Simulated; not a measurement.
# ε₂ of PbTe: r²SCAN, PBE and PBEsol compared

PbTe (space group Fm3̄m, No. 225); a = 6.462 Å. The same cell was run with r²SCAN, PBE and PBEsol on 10 × 10 × 10 k-points with the bands interpolated in between, for independent particles. The plot shows ε₂.

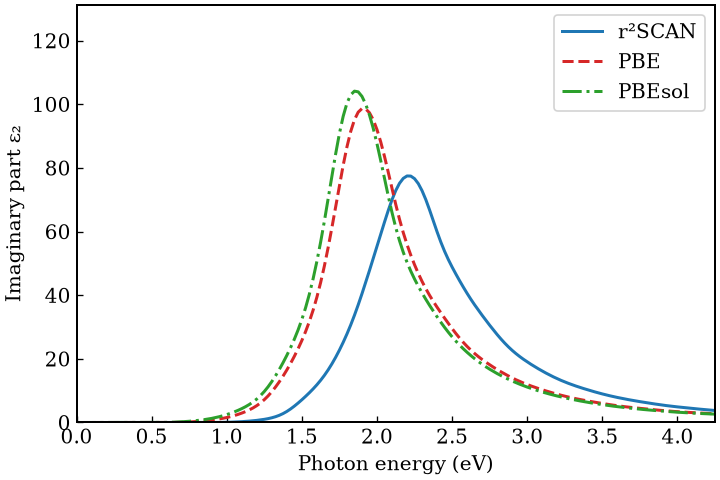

```
functional  smallest vertical gap (eV)     ε∞  one peak of ε₂ (eV)
    r²SCAN                        1.02  23.34                  2.2
       PBE                        0.74  29.18                  1.9
    PBEsol                        0.67  30.84                  1.9
```

r²SCAN opens the widest vertical gap, 1.02 eV, 0.35 eV more than PBEsol, and has the lowest ε∞. Local fields are left out. These functionals as a rule give too small a gap, while the missing spin–orbit coupling, sizeable for Pb and Te, as a rule widens it.

Values given without a source come from calculations.

Run times and hardware (SCF, optical response and bands, TePb, 2 atoms, k-mesh 6×6×6, dense mesh 10×10×10), all on 4 threads of Arm Neoverse V2, shared host:

| level | cutoff | wall time |
| --- | --- | --- |
| PBEsol | 420 eV | 15 s |
| r2SCAN | 500 eV | 19 s |
| PBE | 420 eV | 9.3 s |
